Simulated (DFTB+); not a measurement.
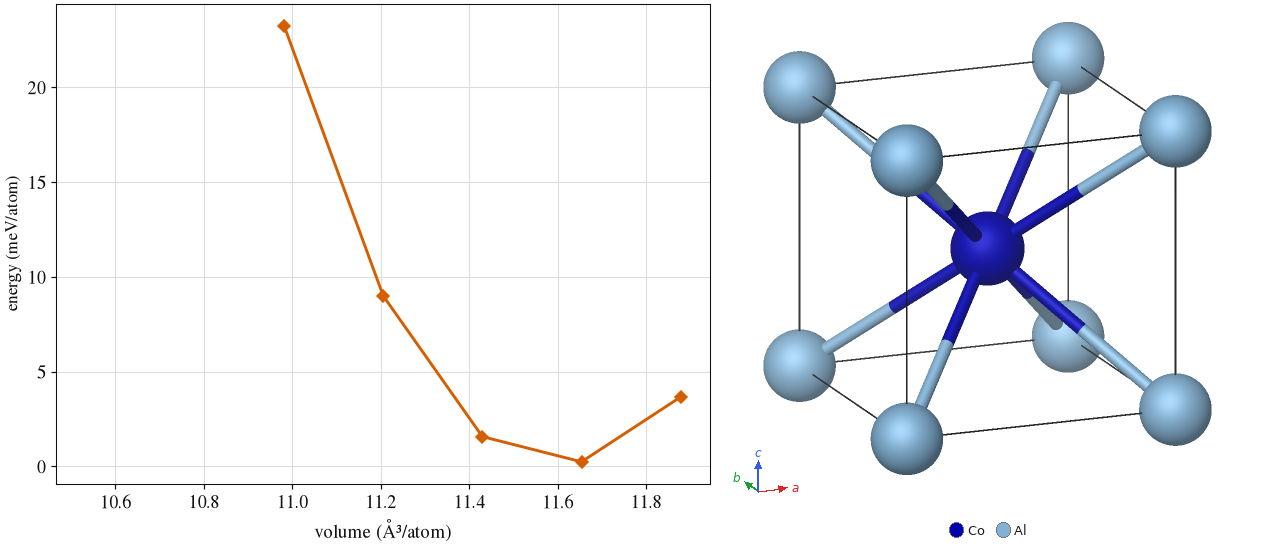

The picture above shows the energy against volume for AlCo, space group Pm-3m (No. 221). The conventional cell is drawn beside the plot.

Cell as given: a = 2.819 Å, b = 2.819 Å, c = 2.819 Å, α = 90.00°, β = 90.00°, γ = 90.00°; 2 atoms.

Method: tight-binding or semiempirical theory, collinear spins; energies at scaled volumes of the given cell, shape and fractions fixed, counted from the fit's minimum, third-order Birch-Murnaghan fit (DFTB+ 25.1). Level: GFN1-xTB, collinear spin.

```
         setting                                   value
          k mesh                                   4×4×4
     occupations                             Fermi–Dirac
  smearing width                                 0.05 eV
      potentials  the method's own minimal valence basis
program settings  supercell 2,2,2, atoms in supercell 16
```

The points at volume 10.53 Å³/atom and 10.76 Å³/atom are left out of the plot. What values does the calculation give there?

```
volume (Å³/atom)  energy (meV/atom)
           10.53              76.99
           10.76              45.59
```

Keep in mind: older periodic electrostatics.

Run times: 8 timed runs behind this took 83 s to 11 min of wall time each (median 96 s), on one thread of Intel Xeon at 2.5 GHz (Skylake/Cascade Lake). Launch command: `dftb+ > dftb.out`. The hosts were shared, so the times are rough.
